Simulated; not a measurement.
# MnAs2O6 (charge −0.25): single-point calculation

- system: MnAs2O6 (P-31m, 9 atoms in the cell, total charge −0.25)
- method: DFT PBEsol, scalar-relativistic, plane waves, PAW, spin-polarised

The structure derives from a Materials Project entry. Figures and captions count atoms from 1; the log counts them from 0 in places.

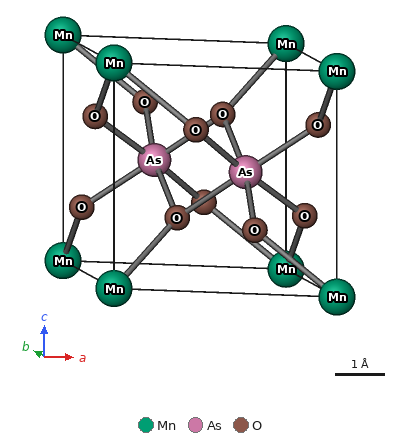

*The structure as given in the input (ball-and-stick view of the cell of the calculation, seen slightly off an axis). An atom can appear more than once, as a periodic image.*

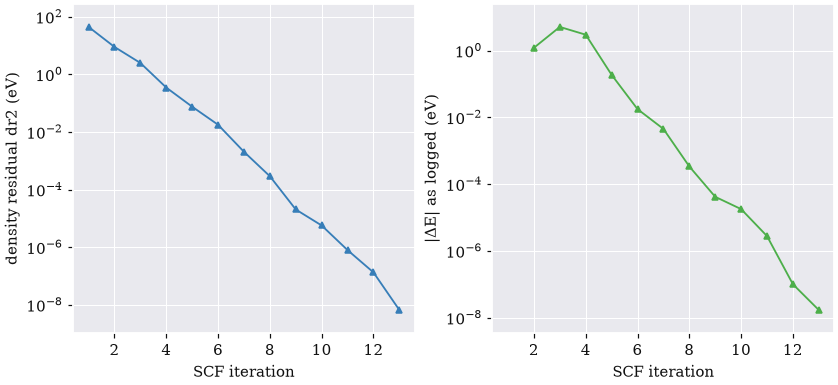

*Convergence of the self-consistent field: density residual dr2 and size of the energy change against the SCF iteration.*

The residual falls at every step.

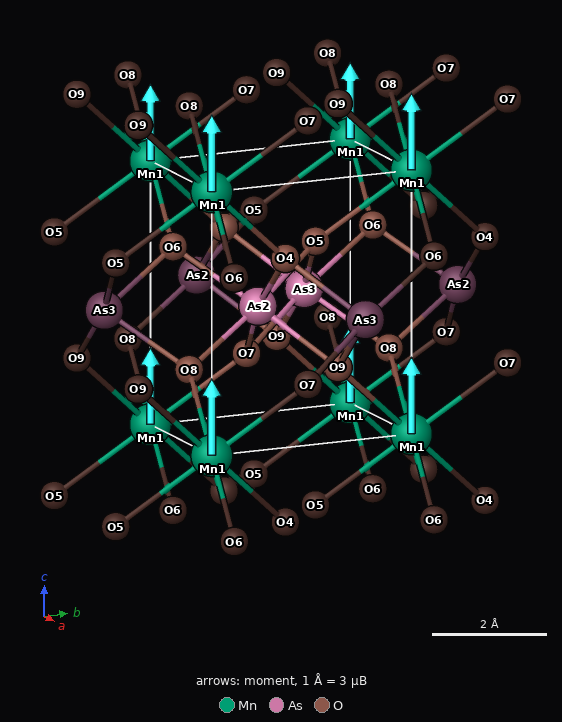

*Magnetic moments of the sites as teal arrows (ball-and-stick view of the cell of the calculation, seen slightly off an axis; neighbours outside the cell are drawn fainter; atoms are numbered from 1 in the order of the input); small moments hardly show. The run is collinear, so the axis drawn is arbitrary.*

Site moments: Mn1 (4.15 μB). They are counted near the atoms and needn't add up to the moment of the cell.

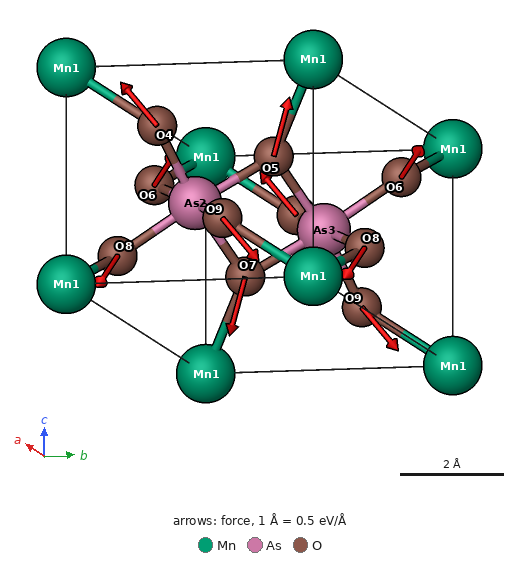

*Forces on the atoms as red arrows (ball-and-stick view of the cell of the calculation, seen at an oblique angle; atoms are numbered from 1 in the order of the input).*

The largest act on all 6 O atoms (0.61 eV/Å). The geometry is not a stationary point of this energy.

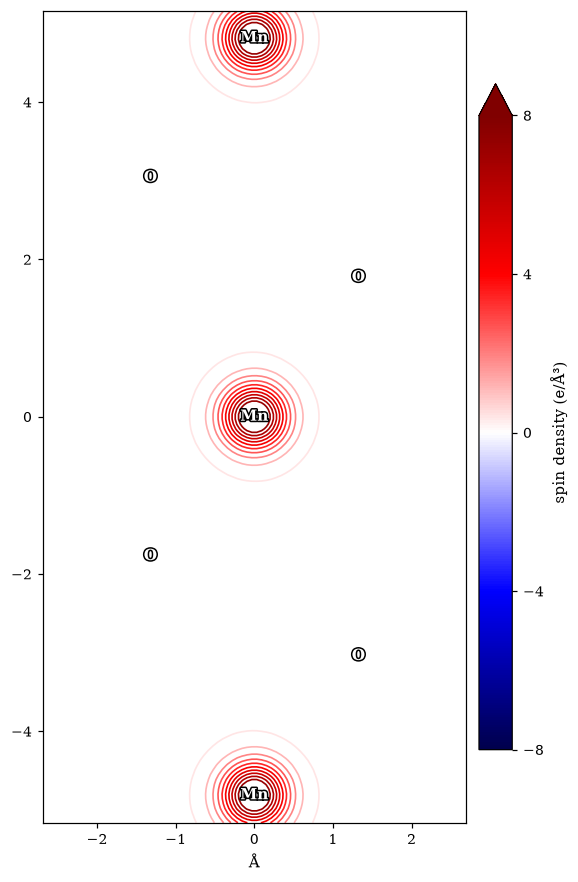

*Spin density (up minus down) on the (11̄0) plane of the conventional cell.*

The cell of the calculation (9 atoms) carries 4.9 μB net. The fields are those of the smooth PAW valence density.

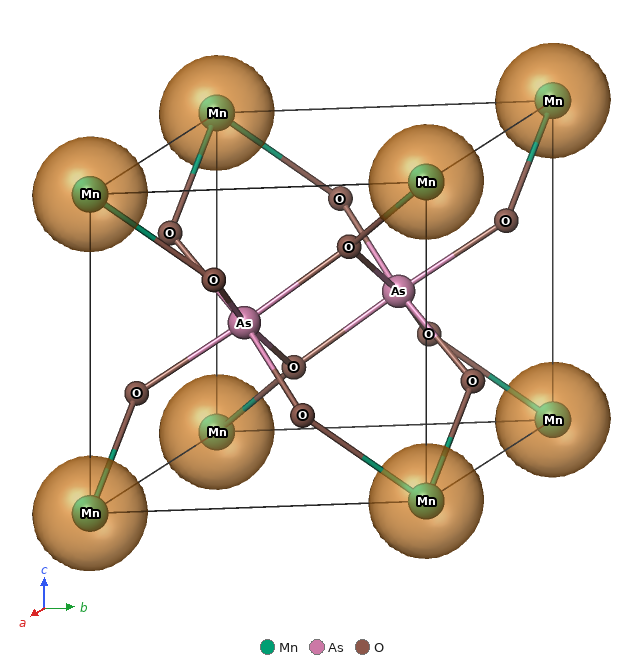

*Isosurfaces of the spin density (up minus down) at +0.4 (orange) and −0.4 e/Å³ (purple), seen slightly off an axis. Sticks mark near contacts. The outline is the cell set on symmetry axes.*

The cell of the calculation (9 atoms) carries 4.9 μB net. Only one sign reaches the isovalue.

The input and output of the run follow.

**Input**
```yaml
crystal:
  lattice:
    - [4.8129734001, 0.0, 0.0]
    - [-2.4064867001, 4.1681572322, 0.0]
    - [0.0, 0.0, 4.6815125652]
  atoms:
    - { symbol: Mn, position: [0.0, 0.0, 0.0], spin: 4.21 }
    - { symbol: As, position: [0.66666667, 0.33333333, 0.5], spin: 0.01 }
    - { symbol: As, position: [0.33333333, 0.66666667, 0.5], spin: 0.01 }
    - { symbol: O, position: [0.0, 0.36805473, 0.71753242], spin: 0.03 }
    - { symbol: O, position: [0.63194527, 0.63194527, 0.71753242], spin: 0.03 }
    - { symbol: O, position: [0.36805473, 0.0, 0.71753242], spin: 0.03 }
    - { symbol: O, position: [0.36805473, 0.36805473, 0.28246757], spin: 0.03 }
    - { symbol: O, position: [0.63194527, 0.0, 0.28246757], spin: 0.03 }
    - { symbol: O, position: [0.0, 0.63194527, 0.28246757], spin: 0.03 }
magnetization:
  spin_polarized: true
total_charge: -0.25
basis:
  ecutwfc: 420
  fft_grid_basis: typed
kpoints:
  mp_grid: { grid: [6, 6, 6] }
hamiltonian:
  xc: pbesol
  pseudopotentials: { kind: paw }
scf:
  occupations: { method: gaussian, width: 0.05 }
output:
  forces: true
  stress: true
  eigenvalues: true
  bader: true
  write_density: true
  volumetric_format: npy
  populations: true
```

Command:
```bash
dft run input.yaml --threads 2 --pin off --max-ram 4096MiB --backend cpu --events-out ev --progress --plain --runs-dir out
```

**What the program printed**
```
Engine: dft, aarch64-unknown-linux-gnu
Pseudopotentials: kind: paw
Pseudopotential: Mn, paw, valence charge 15, recommended cutoff 420 eV (normal), Mn.paw
Pseudopotential: As, paw, valence charge 15, recommended cutoff 420 eV (normal), As.paw
Pseudopotential: O, paw, valence charge 6, recommended cutoff 420 eV (normal), O.paw
Functional definition: PBEsol
  exchange = pbesol_x
  correlation = pbesol_c
Crystal: 9 atoms, lattice volume = 93.917 Å³
Basis set: ecut = 420 eV, 1803 PW (Γ), exchange–correlation on 72×72×64 points (8 copies of the dense FFT grid, shifted against one another)
Bands: 52, of which v1, the nominal top of the filled ones, is band 41 counted from 1 (40 counted from 0)
Symmetry: 12 space group operations
Space group: P-31m (ITA 162), of the structure as read, at distance tolerance 4.5e-5 Å
Magnetic group: BNS 162.73 (UNI 1303), of the structure as read, at distance tolerance 4.5e-5 Å
k-points: 34 of 216
Non-local potential: Mn, projectors of the file, l = 0: 3, l = 1: 2, l = 2: 3, l = 3: 1
Non-local potential: As, projectors of the file, l = 0: 2, l = 1: 2, l = 2: 3, l = 3: 1
Non-local potential: O, projectors of the file, l = 0: 2, l = 1: 2, l = 2: 1
PAW form: soft (Blöchl's): semilocal exchange-correlation on the pseudo side does not see the compensation charge
PAW frozen core: Mn, regenerated for the run's functional, and the local potential with it (the file was generated under x = pbe(κ = 0.804, μ = 0.2195149727645171), c = pbe(β = 0.06672455060314922))
PAW frozen core: As, regenerated for the run's functional, and the local potential with it (the file was generated under x = pbe(κ = 0.804, μ = 0.2195149727645171), c = pbe(β = 0.06672455060314922))
PAW frozen core: O, regenerated for the run's functional, and the local potential with it (the file was generated under x = pbe(κ = 0.804, μ = 0.2195149727645171), c = pbe(β = 0.06672455060314922))
PAW one-centre angular grid: Mn, 590 points (default); XC on 64 Gauss nodes
PAW one-centre angular grid: As, 590 points (default); XC on 64 Gauss nodes
PAW one-centre angular grid: O, 110 points (default); XC on 64 Gauss nodes
Initial density: superposition of atomic densities (chi_scale 0.1, normalization cell, long waves kept (reshape's long-wave potential 0.05 eV rms))
Starting moments: Σ|m| = 4.41 μB on 9 of 9 sites
Initial wavefunctions: pseudopotential atomic-orbital guess
Functional: x = pbesol(κ = 0.804, μ = 0.12345679012345678), c = pbesol(β = 0.046)
SCF iter   1: F=—  HF=-16843.972717 eV  |F-HF|=—  |Δ(HF+E_count)|=         —  Δρ=1.04e-1 (↑9.39e-2 ↓1.04e-1)  dr2=4.41e1  dr2_m=2.89e-1  M=4.748 μB ∫|m|=4.752 μB  β_m=0.30  ethr=3.10e-3  ⟨swp⟩=6.1  Hψ=12233  notcnv=0  defer=9
Mixer restart at iter 1: flushing history
preconditioner: auto → Kerker (q_TF=auto, 2.663 Å⁻¹)  [metal: Δε(μ)=0.020 eV  Ē_g=13.720 eV  σ=0.050 eV  W_gap=0.22  n_scr=26 (ndim 8)  ℏωp=28.0 eV  f_vac=0.012  D(μ)=3.40/eV (n_scr^D=20)]
spin=Collinear: Kerker preconditioning applied to the charge; magnetization (m = ρ↑ − ρ↓) channel mixes plain (no charge-response kernel on spin).
SCF iter   2: F=—  HF=-16845.178329 eV  |F-HF|=—  |Δ(HF+E_count)|=    1.21e0  Δρ=4.80e-2 (↑4.80e-2 ↓3.07e-2)  dr2=8.90e0  dr2_m=1.49e-1  M=4.759 μB ∫|m|=4.762 μB  β_m=0.37  ethr=3.10e-3  ⟨swp⟩=3.4  Hψ=7769  notcnv=0  defer=347
SCF iter   3: F=—  HF=-16850.282022 eV  |F-HF|=—  |Δ(HF+E_count)|=    5.10e0  Δρ=2.50e-2 (↑2.50e-2 ↓2.10e-2)  dr2=2.47e0  dr2_m=8.79e-2  M=4.759 μB ∫|m|=4.769 μB  β_m=0.62  ethr=3.10e-3  ⟨swp⟩=2.3  Hψ=4651  notcnv=0  defer=352
SCF iter   4: F=—  HF=-16853.259891 eV  |F-HF|=—  |Δ(HF+E_count)|=    2.98e0  Δρ=1.66e-2 (↑7.93e-3 ↓1.66e-2)  dr2=3.46e-1  dr2_m=2.96e-2  M=4.889 μB ∫|m|=4.900 μB  β_m=0.78  ethr=3.05e-3  ⟨swp⟩=2.9  Hψ=5771  notcnv=0  defer=340
SCF iter   5: F=—  HF=-16853.447214 eV  |F-HF|=—  |Δ(HF+E_count)|=   1.87e-1  Δρ=9.30e-3 (↑1.93e-3 ↓9.30e-3)  dr2=7.49e-2  dr2_m=2.15e-2  M=4.943 μB ∫|m|=4.950 μB  β_m=0.89  ethr=4.25e-4  ⟨swp⟩=2.6  Hψ=6156  notcnv=0  defer=329
SCF iter   6: F=—  HF=-16853.464801 eV  |F-HF|=—  |Δ(HF+E_count)|=   1.76e-2  Δρ=2.92e-3 (↑1.26e-3 ↓2.92e-3)  dr2=1.77e-2  dr2_m=1.52e-3  M=4.948 μB ∫|m|=4.954 μB  β_m=0.84  ethr=9.22e-5  ⟨swp⟩=2.0  Hψ=6461  notcnv=0  defer=329
SCF iter   7: F=—  HF=-16853.460310 eV  |F-HF|=—  |Δ(HF+E_count)|=   4.49e-3  Δρ=1.44e-3 (↑5.11e-4 ↓1.44e-3)  dr2=2.04e-3  dr2_m=6.66e-4  M=4.939 μB ∫|m|=4.945 μB  β_m=0.79  ethr=2.18e-5  ⟨swp⟩=2.0  Hψ=6641  notcnv=0  defer=329
SCF iter   8: F=—  HF=-16853.459974 eV  |F-HF|=—  |Δ(HF+E_count)|=   3.37e-4  Δρ=4.67e-4 (↑2.33e-4 ↓4.67e-4)  dr2=2.89e-4  dr2_m=7.80e-5  M=4.936 μB ∫|m|=4.942 μB  β_m=0.84  ethr=2.51e-6  ⟨swp⟩=2.0  Hψ=6032  notcnv=0  defer=329
SCF iter   9: F=—  HF=-16853.460015 eV  |F-HF|=—  |Δ(HF+E_count)|=   4.16e-5  Δρ=1.86e-4 (↑1.12e-4 ↓1.86e-4)  dr2=2.03e-5  dr2_m=1.59e-5  M=4.934 μB ∫|m|=4.939 μB  β_m=0.92  ethr=3.56e-7  ⟨swp⟩=2.5  Hψ=5644  notcnv=0  defer=329
SCF iter  10: F=—  HF=-16853.460033 eV  |F-HF|=—  |Δ(HF+E_count)|=   1.78e-5  Δρ=3.24e-5 (↑2.44e-5 ↓3.24e-5)  dr2=5.65e-6  dr2_m=6.25e-8  M=4.934 μB ∫|m|=4.940 μB  β_m=0.96  ethr=2.50e-8  ⟨swp⟩=2.0  Hψ=6211  notcnv=0  defer=329
SCF iter  11: F=—  HF=-16853.460036 eV  |F-HF|=—  |Δ(HF+E_count)|=   2.77e-6  Δρ=8.47e-6 (↑8.30e-6 ↓8.47e-6)  dr2=7.89e-7  dr2_m=9.61e-10  M=4.934 μB ∫|m|=4.940 μB  β_m=0.98  ethr=6.95e-9  ⟨swp⟩=2.0  Hψ=4809  notcnv=0  defer=329
SCF iter  12: F=—  HF=-16853.460036 eV  |F-HF|=—  |Δ(HF+E_count)|=   1.00e-7  Δρ=4.20e-6 (↑3.79e-6 ↓4.20e-6)  dr2=1.33e-7  dr2_m=3.07e-10  M=4.934 μB ∫|m|=4.940 μB  β_m=0.99  ethr=9.71e-10  ⟨swp⟩=2.0  Hψ=4700  notcnv=0  defer=329
SCF iter  13: F=-16853.460036 eV  HF=-16853.460036 eV  |F-HF|=3.89e-10  |Δ(HF+E_count)|=   1.69e-8  Δρ=1.38e-6 (↑1.38e-6 ↓1.26e-6)  dr2=6.58e-9  dr2_m=5.58e-10  M=4.934 μB ∫|m|=4.940 μB  ethr=1.23e-10  ⟨swp⟩=11.5  Hψ=14575  notcnv=0
SCF 1 converged in 13 iterations: F = -16853.460036 eV  dr2 = 6.58e-9
  greatest PAW one-centre occupation: 1.004 electrons in one spin orbital (limit 2), on the Mn atom at site 0 (counted from 0), in its partial waves of l = 1
SCF converged after 13 iterations
Magnetization: 4.9340 μB (43.0920 up, 38.1580 down)
Absolute magnetization: 4.9378 μB (∫|ρ↑−ρ↓|, with the PAW one-centre terms)
Spin contamination: 0.0300 ħ² per cell (⟨S²⟩ above its minimum at these occupations)
Per-site moments (μB) at R_I (Å): [(4.151937678474221, 0.9118646503653438), (0.00920832812253138, 0.7573369113544423), (0.009208328122531322, 0.7573369113544423), (0.0313905463149771, 0.7573369113544425), (0.03139054631497721, 0.7573369113544425), (0.031390546314977036, 0.7573369113544425), (0.03139054631497726, 0.7573369113544423), (0.031390546314976814, 0.7573369113544423), (0.031390546314976994, 0.7573369113544424)]
Free energy (F): -16853.460036 eV
Harris-Foulkes:  -16853.460036 eV  (|F-HF|=3.89e-10)
Internal energy: -16853.456810 eV  (E = F + TS)
E sigma→0 (E₀):  -16853.458423 eV
Entropy (-TS):   -0.003226 eV (-0.358 meV/atom)
Fermi energy:    12.465688 eV
--- Per-component energies (eV) ---
  E_band       = -780.592132
  E_kinetic    = 1568.083171
  E_local      = -7835.882255  (includes V_loc(G=0)·N_el)
  E_nonlocal   = -773.509023
  E_hartree    = 3606.536755
  E_xc         = -705.091908
  E_vxc        = -862.435459  (∫ρ·V_xc dr)
  E_paw        = -5796.117252  (= ΣΔE_a)
  E_vpaw       = -89.937620  (= ΣTr[D̂ρ^β])
  E_aug_tail   = 0.014772  (compensation charges beyond the density's cutoff)
  E_ewald      = -6919.805305
  E_core_change = 2.314235  (= ΣΔE_core)
  E_smearing   = -0.003226  (= −TS)
  E_closure    = 0.000000  (closes the sum)
  E_deformation_potential = -4.280943  (in the stress; not in F)
  Σ components = -16853.460036   (vs F -16853.460036, Δ=0.00e0)
--- Forces (eV/Å), atoms counted from 1 ---
  atom   1  Mn     0.00000000     0.00000000     0.00000000
  atom   2  As    -0.00000000     0.00000000     0.00000000
  atom   3  As     0.00000000    -0.00000000    -0.00000000
  atom   4  O      0.18201185    -0.31525377     0.49416357
  atom   5  O      0.18201185     0.31525377     0.49416357
  atom   6  O     -0.36402370    -0.00000000     0.49416357
  atom   7  O     -0.18201185    -0.31525377    -0.49416357
  atom   8  O      0.36402370     0.00000000    -0.49416357
  atom   9  O     -0.18201185     0.31525377    -0.49416357
  max |Σ_I F_I| component: 1.11e-16 eV/Å
--- Stress (GPa, compression-positive) ---
        5.146385       0.000000      -0.000000
        0.000000       5.146385       0.000000
       -0.000000       0.000000       3.436159
  P = ⅓ Tr σ = 4.5763 GPa (45.763 kbar)
--- Band table (eV; the first three rows and the last of 68) ---
  k-point 0 ↑: bands = ["-69.7745", "-38.6742", "-38.6742", "-38.6504", "-27.2593", "-27.2593", "-27.2456", "-27.2456", "-27.1896", "-27.1778", "-27.1778", "-27.1695", "-27.1695", "-27.1523", "-12.6928", "-9.2902", "-9.2902", "-9.1537", "-7.9610", "-7.9610", "-3.1011", "0.6096", "2.2705", "2.5296", "2.5296", "3.5062", "3.5062", "5.3620", "6.0269", "6.0269", "6.1318", "6.7221", "6.7221", "7.5128", "7.5128", "7.8075", "7.8075", "8.1489", "9.3397", "9.3533", "9.3533", "10.1179", "10.1179", "11.4231", "13.6689", "15.9709", "17.4541", "18.8937", "18.8937", "19.7847", "19.7847", "21.0336"]
  k-point 1 ↑: bands = ["-69.7745", "-38.6742", "-38.6742", "-38.6504", "-27.2593", "-27.2593", "-27.2456", "-27.2456", "-27.1896", "-27.1778", "-27.1778", "-27.1695", "-27.1695", "-27.1523", "-12.6630", "-9.2729", "-9.2729", "-9.2289", "-7.9801", "-7.9801", "-3.0821", "0.8327", "2.2035", "2.5189", "2.5189", "3.4240", "3.4240", "5.4750", "5.9144", "6.0810", "6.0810", "6.6866", "6.6866", "7.5641", "7.5641", "7.7293", "7.8804", "7.8804", "9.2944", "9.2944", "9.3688", "10.2823", "10.2823", "11.8236", "13.8467", "15.8079", "17.6732", "18.7204", "18.7204", "19.5023", "19.5023", "20.6629"]
  k-point 2 ↑: bands = ["-69.7745", "-38.6742", "-38.6742", "-38.6505", "-27.2594", "-27.2594", "-27.2456", "-27.2456", "-27.1896", "-27.1779", "-27.1779", "-27.1695", "-27.1695", "-27.1523", "-12.6005", "-9.3795", "-9.2368", "-9.2368", "-8.0201", "-8.0201", "-3.0433", "1.3472", "2.0707", "2.5053", "2.5053", "3.2655", "3.2655", "5.3474", "5.8313", "6.0754", "6.0754", "6.7588", "6.7588", "7.0007", "7.6172", "7.6172", "8.0784", "8.0784", "9.1399", "9.1399", "9.3791", "10.6136", "10.6136", "12.5317", "14.2122", "15.4798", "18.2121", "18.4468", "18.4468", "18.9362", "18.9362", "19.7577"]
  k-point 33 ↓: bands = ["-64.9209", "-33.9167", "-33.9167", "-33.8601", "-27.2881", "-27.2457", "-27.2457", "-27.2000", "-27.1951", "-27.1819", "-27.1819", "-27.1517", "-27.1517", "-27.1443", "-11.2555", "-11.2555", "-9.6406", "-8.4855", "-8.4855", "-7.7917", "-0.4076", "-0.4076", "2.7176", "2.7176", "3.3657", "4.1645", "4.1645", "4.3685", "4.8795", "5.6825", "6.7730", "6.7730", "6.9542", "7.3436", "7.3436", "7.9299", "7.9299", "8.3101", "12.3966", "12.3966", "13.2493", "14.3555", "14.3555", "14.5289", "14.5289", "17.2110", "17.2110", "18.2983", "19.0929", "19.8013", "19.8086", "19.8086"]
--- Löwdin populations: 9 sites ---
  site symbol       q [e]    m [muB]
     0     Mn     13.7415     4.6256
     1     As     13.1932     0.0139
     2     As     13.1932     0.0139
     3      O      6.7622     0.0429
     4      O      6.7622     0.0429
     5      O      6.7622     0.0429
     6      O      6.7622     0.0429
     7      O      6.7622     0.0429
     8      O      6.7622     0.0429
  spilling = 0.006756 (of n_electrons = 81.250000)
--- Bader charges: 9 sites ---
  site symbol  charge [e]  shift [e]    m [muB]
     0     Mn      1.4951     0.0004     4.5307
     1     As      2.6748     0.0235     0.0182
     2     As      2.6747     0.0235     0.0182
     3      O     -1.1824     0.0078     0.0612
     4      O     -1.1824     0.0078     0.0612
     5      O     -1.1824     0.0078     0.0612
     6      O     -1.1824     0.0078     0.0612
     7      O     -1.1824     0.0078     0.0612
     8      O     -1.1824     0.0078     0.0612
  estimated error of the sums over rays = 4.4e-4 e
```

**Key numbers**

```csv
quantity,value
outcome,converged
space group (tolerance 0.01 Å),P-31m (162)
electrons treated,81.250
free energy,−16853.4600 eV
Fermi energy,12.466 eV
gap on the k-point mesh,none (metallic)
net moment of the cell,4.93 μB
integrated absolute moment,4.94 μB
pressure,4.58 GPa
largest force (length of the vector),0.614 eV/Å
hardware,"2 threads of Arm Neoverse N1, 98 GiB of memory available, shared host"
wall time,83 s (CPU time 2.7 min)
peak memory,0.56 GiB
```

**Remarks**

The cell is charged and computed with a neutralising background, so its energy and pressure depend on the cell and aren't those of a real crystal.
